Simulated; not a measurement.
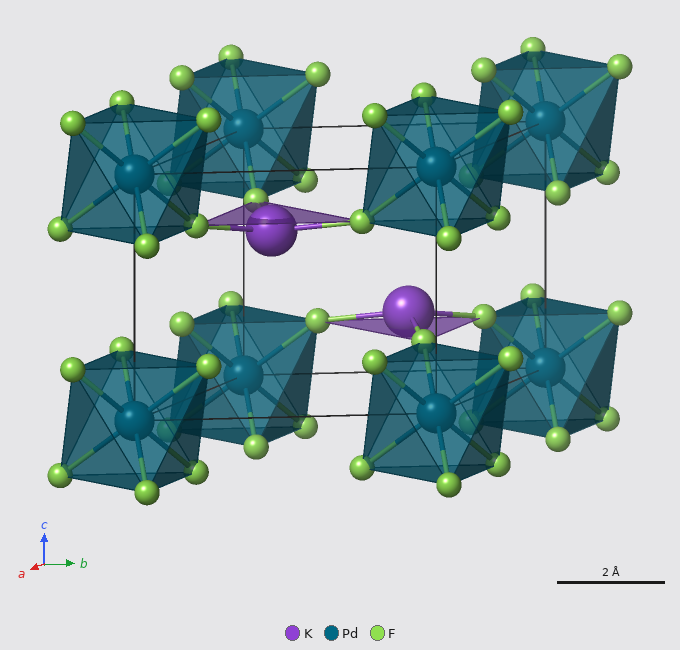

Figure 1. The structure (polyhedral view of the cell of the calculation, seen slightly off an axis; polyhedra are completed across the faces of the cell). An atom can appear more than once, as a periodic image.

# Run report: K$_{2}$PdF$_{6}$, single-point calculation (part 1 of 2)

- system: K$_{2}$PdF$_{6}$ (9 atoms in the cell)
- method: DFT PBE+U, scalar-relativistic, plane waves, PAW, Ueff = 4 eV on Pd atom 3 d, spin-polarised

The structure derives from an entry of the Crystallography Open Database. It belongs to a series of runs on one base structure; here: from atoms, default search. Figures and captions count atoms from 1; the log counts them from 0 in places.

### Log
```
K: projections on atomic orbitals take those of the free atom [Ne] 3s2 3p6 4s1, of charge +0.00 (hamiltonian.pseudopotentials.projection_atoms); the dataset's partial waves leave at most 2.3e-7 of an orbital's norm unspanned inside its sphere
Pd: projections on atomic orbitals take those of the free atom [Ar 3d10] 4s2 4p6 4d10, of charge +0.00 (hamiltonian.pseudopotentials.projection_atoms); the dataset's partial waves leave at most 1.0e-5 of an orbital's norm unspanned inside its sphere
F: projections on atomic orbitals take those of the free atom [He] 2s2 2p5, of charge +0.00 (hamiltonian.pseudopotentials.projection_atoms); the dataset's partial waves leave at most 1.6e-8 of an orbital's norm unspanned inside its sphere
Engine: dft, aarch64-unknown-linux-gnu
Pseudopotentials: kind: paw
Pseudopotential: K, paw, valence charge 9, recommended cutoff 420 eV (normal), K.paw
Pseudopotential: Pd, paw, valence charge 18, recommended cutoff 420 eV (normal), Pd.paw
Pseudopotential: F, paw, valence charge 7, recommended cutoff 420 eV (normal), F.paw
Functional definition: PBE
  parameter kappa = 0.804
  parameter beta = 0.06672455060314922
  exchange = pbe_x(kappa = kappa, mu = beta*pi^2/3)
  correlation = pbe_c(beta = beta)
Crystal: 9 atoms, lattice volume = 132.101 Å³
Basis set: ecut = 420 eV, 2631 PW (Γ), exchange–correlation on 80×80×64 points (8 copies of the dense FFT grid, shifted against one another)
Bands: 50, of which v1, the nominal top of the filled ones, is band 39 counted from 1 (38 counted from 0)
Symmetry: 12 space group operations
Space group: P-3m1 (ITA 164), of the structure as read, at distance tolerance 5.1e-5 Å
Magnetic group: BNS 164.85 (UNI 1315), of the structure as read, at distance tolerance 5.1e-5 Å
k-points: 13 of 64
Non-local potential: K, projectors of the file, l = 0: 3, l = 1: 2, l = 2: 2
Non-local potential: Pd, projectors of the file, l = 0: 2, l = 1: 2, l = 2: 2, l = 3: 1
Non-local potential: F, projectors of the file, l = 0: 2, l = 1: 2, l = 2: 1
PAW form: soft (Blöchl's): semilocal exchange-correlation on the pseudo side does not see the compensation charge
PAW one-centre angular grid: K, 110 points (default); XC on 64 Gauss nodes
PAW one-centre angular grid: Pd, 590 points (default); XC on 64 Gauss nodes
PAW one-centre angular grid: F, 110 points (default); XC on 64 Gauss nodes
Initial density: superposition of atomic densities (chi_scale 0.1, normalization cell, long waves kept (reshape's long-wave potential 0.03 eV rms))
Starting moments: Σ|m| = 4 μB on 1 of 9 sites
Initial wavefunctions: pseudopotential atomic-orbital guess
Functional: x = pbe(κ = 0.804, μ = 0.2195149727645171), c = pbe(β = 0.06672455060314922)
SCF iter   1: F=—  HF=-14891.678387 eV  |F-HF|=—  |Δ(HF+E_count)|=         —  Δρ=1.11e-1 (↑1.11e-1 ↓1.00e-1)  dr2=2.48e1  dr2_m=8.94e0  M=0.000 μB ∫|m|=0.973 μB  β_m=0.30  ethr=3.10e-3  ⟨swp⟩=8.5  Hψ=5917  notcnv=0  defer=18
preconditioner: auto → Resta (q_TF=auto, 2.499 Å⁻¹)  ε∞=3.9  [insulator: Δε(μ)=0.202 eV  Ē_g=15.371 eV  σ=0.050 eV  W_gap=0.99  n_scr=26 (ndim 8)  ℏωp=26.2 eV  f_vac=0.186  D(μ)=0.01/eV (n_scr^D=0)  ε∞_Penn≈3.9]
spin=Collinear: Resta preconditioning applied to the charge; magnetization (m = ρ↑ − ρ↓) channel mixes plain (no charge-response kernel on spin).
SCF iter   2: F=—  HF=-14888.335631 eV  |F-HF|=—  |Δ(HF+E_count)|=    3.34e0  Δρ=7.49e-2 (↑7.49e-2 ↓7.05e-2)  dr2=9.53e0  dr2_m=4.74e0  M=0.000 μB ∫|m|=0.800 μB  β_m=0.30  ethr=3.10e-3  ⟨swp⟩=3.1  Hψ=2666  notcnv=0  defer=145
SCF iter   3: F=—  HF=-14886.059035 eV  |F-HF|=—  |Δ(HF+E_count)|=    2.28e0  Δρ=5.12e-2 (↑4.18e-2 ↓5.12e-2)  dr2=7.74e-1  dr2_m=2.42e0  M=0.000 μB ∫|m|=0.706 μB  β_m=0.30  ethr=3.10e-3  ⟨swp⟩=4.1  Hψ=2673  notcnv=0  defer=149
SCF iter   4: F=—  HF=-14886.342819 eV  |F-HF|=—  |Δ(HF+E_count)|=   2.84e-1  Δρ=3.52e-2 (↑3.21e-2 ↓3.52e-2)  dr2=2.08e-1  dr2_m=1.31e0  M=0.000 μB ∫|m|=0.592 μB  β_m=0.30  ethr=9.92e-4  ⟨swp⟩=3.0  Hψ=2348  notcnv=0  defer=166
SCF iter   5: F=—  HF=-14886.582206 eV  |F-HF|=—  |Δ(HF+E_count)|=   2.39e-1  Δρ=2.55e-2 (↑2.55e-2 ↓2.37e-2)  dr2=4.09e-2  dr2_m=7.21e-1  M=0.000 μB ∫|m|=0.490 μB  β_m=0.30  ethr=2.67e-4  ⟨swp⟩=2.7  Hψ=2074  notcnv=0  defer=166
SCF iter   6: F=—  HF=-14886.733559 eV  |F-HF|=—  |Δ(HF+E_count)|=   1.51e-1  Δρ=1.84e-2 (↑1.81e-2 ↓1.84e-2)  dr2=3.37e-3  dr2_m=4.02e-1  M=0.000 μB ∫|m|=0.409 μB  β_m=0.30  ethr=5.25e-5  ⟨swp⟩=2.2  Hψ=2270  notcnv=0  defer=166
SCF iter   7: F=—  HF=-14886.815108 eV  |F-HF|=—  |Δ(HF+E_count)|=   8.15e-2  Δρ=1.39e-2 (↑1.39e-2 ↓1.36e-2)  dr2=1.37e-3  dr2_m=2.28e-1  M=0.000 μB ∫|m|=0.340 μB  β_m=0.30  ethr=4.31e-6  ⟨swp⟩=2.0  Hψ=1923  notcnv=0  defer=166
Mixer restart at iter 7: flushing history
spin-set hold released at iteration 7 (site moments contracting): the magnetisation degrees of freedom join the quasi-Newton model from the next iteration; the mixer history was flushed
SCF iter   8: F=—  HF=-14886.862187 eV  |F-HF|=—  |Δ(HF+E_count)|=   4.71e-2  Δρ=1.07e-2 (↑1.07e-2 ↓1.02e-2)  dr2=1.25e-3  dr2_m=1.32e-1  M=0.000 μB ∫|m|=0.284 μB  β_m=0.65  ethr=1.76e-6  ⟨swp⟩=2.0  Hψ=1961  notcnv=0  defer=166
SCF iter   9: F=—  HF=-14886.934298 eV  |F-HF|=—  |Δ(HF+E_count)|=   7.21e-2  Δρ=1.86e-3 (↑9.67e-4 ↓1.86e-3)  dr2=1.61e-3  dr2_m=2.22e-3  M=0.000 μB ∫|m|=0.072 μB  β_m=0.82  ethr=1.60e-6  ⟨swp⟩=2.5  Hψ=2487  notcnv=0  defer=166
SCF iter  10: F=—  HF=-14886.936971 eV  |F-HF|=—  |Δ(HF+E_count)|=   2.67e-3  Δρ=1.33e-3 (↑1.33e-3 ↓3.51e-4)  dr2=2.38e-3  dr2_m=5.39e-4  M=0.000 μB ∫|m|=0.035 μB  β_m=0.81  ethr=1.60e-6  ⟨swp⟩=2.0  Hψ=2533  notcnv=0  defer=166
SCF iter  11: F=—  HF=-14886.937196 eV  |F-HF|=—  |Δ(HF+E_count)|=   2.25e-4  Δρ=2.27e-4 (↑8.40e-5 ↓2.27e-4)  dr2=8.73e-5  dr2_m=9.19e-6  M=0.000 μB ∫|m|=0.004 μB  β_m=0.77  ethr=1.60e-6  ⟨swp⟩=2.0  Hψ=2202  notcnv=0  defer=166
SCF iter  12: F=—  HF=-14886.937187 eV  |F-HF|=—  |Δ(HF+E_count)|=   8.91e-6  Δρ=3.54e-5 (↑3.54e-5 ↓1.76e-5)  dr2=1.74e-6  dr2_m=3.73e-7  M=0.000 μB ∫|m|=0.001 μB  β_m=0.73  ethr=1.12e-7  ⟨swp⟩=2.0  Hψ=1775  notcnv=0  defer=166
iter 13 did not close the SCF: its close was put off for a magnetic moment that had not settled (scf_convergence_deferred on its scf_iter line)
SCF iter  13: F=-14886.937187 eV  HF=-14886.937187 eV  |F-HF|=8.32e-8  |Δ(HF+E_count)|=   2.59e-7  Δρ=1.10e-5 (↑7.33e-6 ↓1.10e-5)  dr2=5.79e-8  dr2_m=7.91e-8  M=0.000 μB ∫|m|=0.000 μB  β_m=0.86  ethr=1.28e-10  ⟨swp⟩=15.7  Hψ=10663  notcnv=0
iter 14 did not close the SCF: its close was put off for a magnetic moment that had not settled (scf_convergence_deferred on its scf_iter line)
SCF iter  14: F=-14886.937187 eV  HF=-14886.937187 eV  |F-HF|=2.42e-9  |Δ(HF+E_count)|=   1.20e-7  Δρ=2.84e-6 (↑2.71e-6 ↓2.84e-6)  dr2=1.26e-8  dr2_m=5.99e-9  M=0.000 μB ∫|m|=0.000 μB  β_m=0.93  ethr=7.43e-11  ⟨swp⟩=5.4  Hψ=6839  notcnv=0
iter 15 did not close the SCF: its close was put off for a magnetic moment that had not settled (scf_convergence_deferred on its scf_iter line)
SCF iter  15: F=-14886.937187 eV  HF=-14886.937187 eV  |F-HF|=3.11e-10  |Δ(HF+E_count)|=   8.51e-9  Δρ=6.19e-7 (↑6.06e-7 ↓6.19e-7)  dr2=7.99e-10  dr2_m=2.89e-10  M=0.000 μB ∫|m|=0.000 μB  β_m=0.97  ethr=1.62e-11  ⟨swp⟩=4.6  Hψ=6391  notcnv=0
SCF iter  16: F=-14886.937187 eV  HF=-14886.937187 eV  |F-HF|=3.64e-12  |Δ(HF+E_count)|=  4.26e-10  Δρ=8.73e-8 (↑8.69e-8 ↓8.73e-8)  dr2=1.20e-12  dr2_m=8.68e-12  M=0.000 μB ∫|m|=0.000 μB  ethr=1.02e-12  ⟨swp⟩=3.9  Hψ=5833  notcnv=0
SCF 1 converged in 16 iterations: F = -14886.937187 eV  dr2 = 1.20e-12
  greatest PAW one-centre occupation: 0.999 electrons in one spin orbital (limit 2), on the Pd atom at site 2 (counted from 0), in its partial waves of l = 0
```

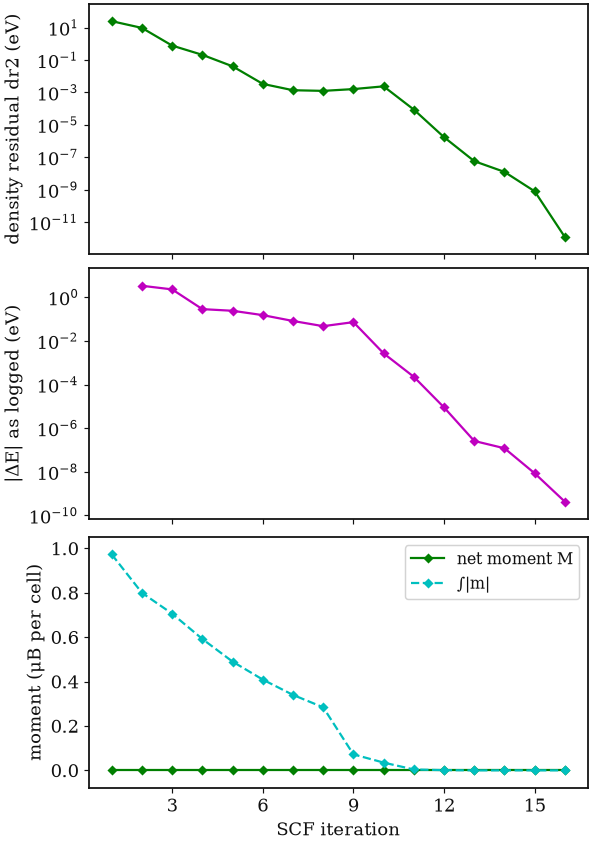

Figure 2. Convergence of the self-consistent field: density residual dr2, size of the energy change and magnetic moment against the SCF iteration. The residual falls almost steadily, with no more than small rises. The net moment stays at 0.0 μB per cell, and ∫|m| falls to zero.

```
WARN: the starting moments were not kept: the SCF closed with an absolute magnetisation of 2.9e-6 μB, where they sum to 4 μB in size (1 site). That is at most 0.1 of that sum. Measured as dr2_m measures the in/out step, that magnetisation stands 4.6e-12 eV from none, at or under the dr2_threshold of 1.0e-7 eV: it is no larger than a step whose dr2_m would equal this threshold. The system may hold no moment; this SCF shows only that its start led to no more than that. To try another start: raise the starting moments (crystal.atoms[].spin, magnetization.per_species, magnetization.initial_magnetization, or on a non-collinear deck that types none of these the spinor_matrix: blocks that start its atoms; where the total moment is fixed, keep their sum and leave initial_magnetization as it is; typed ones take the place of any that the run laid by itself, positive ones on a crystal's lanthanoids without a Hubbard term where scf.initial_density.shell_occupations: [] is typed) or, if the notice of its spin-set hold's release reads "site moments contracting" or "site moments show no strong build", lengthen the hold (scf.mixing.spin_hold: { on: { confirm: 4 } }). Each may lead to a state that holds a moment. A second SCF, from the converged charge density, with the starting moments and any scf.initial_density.shell_occupations laid on it anew, would have followed, and was not run: the deck does not ask for one (magnetization.retry_lost_moments is false, the default). To let it run, set magnetization.retry_lost_moments: true and run the deck again, where that key's refused combinations let it; where memory then withholds it, that run's warning says so.
SCF converged after 16 iterations
Magnetization: 0.0000 μB (39.0000 up, 39.0000 down)
Absolute magnetization: 0.0000 μB (∫|ρ↑−ρ↓|, with the PAW one-centre terms)
Spin contamination: 0.0000 ħ² per cell (⟨S²⟩ above its minimum at these occupations)
Per-site moments (μB) at R_I (Å): [(-3.663749928802978e-8, 0.7577052197713615), (-3.6637499293910754e-8, 0.7577052197713615), (2.903267082085264e-7, 0.7673782607774164), (-2.502140183838348e-8, 0.7577052197713615), (-2.5021401844425705e-8, 0.7577052197713617), (-2.502140178025908e-8, 0.7577052197713617), (-2.502140185080525e-8, 0.7577052197713615), (-2.5021401804819927e-8, 0.7577052197713617), (-2.5021401827768247e-8, 0.7577052197713615)]
Free energy (F): -14886.937187 eV
Harris-Foulkes:  -14886.937187 eV  (|F-HF|=3.64e-12)
Internal energy: -14886.937187 eV  (E = F + TS)
E sigma→0 (E₀):  -14886.937187 eV
Fermi energy:    4.840218 eV
```

Run time: the run behind this (9 atoms in its input) needed 8.1 s of wall time on 4 threads of Arm Neoverse V1, with a peak memory of 0.58 GiB. Launch command: `dft run input.yaml --threads 4 --pin off --max-ram 6144MiB --backend cpu --events-out ev --progress --plain --runs-dir out`. The host was shared, so the time is rough. The program was a development build.
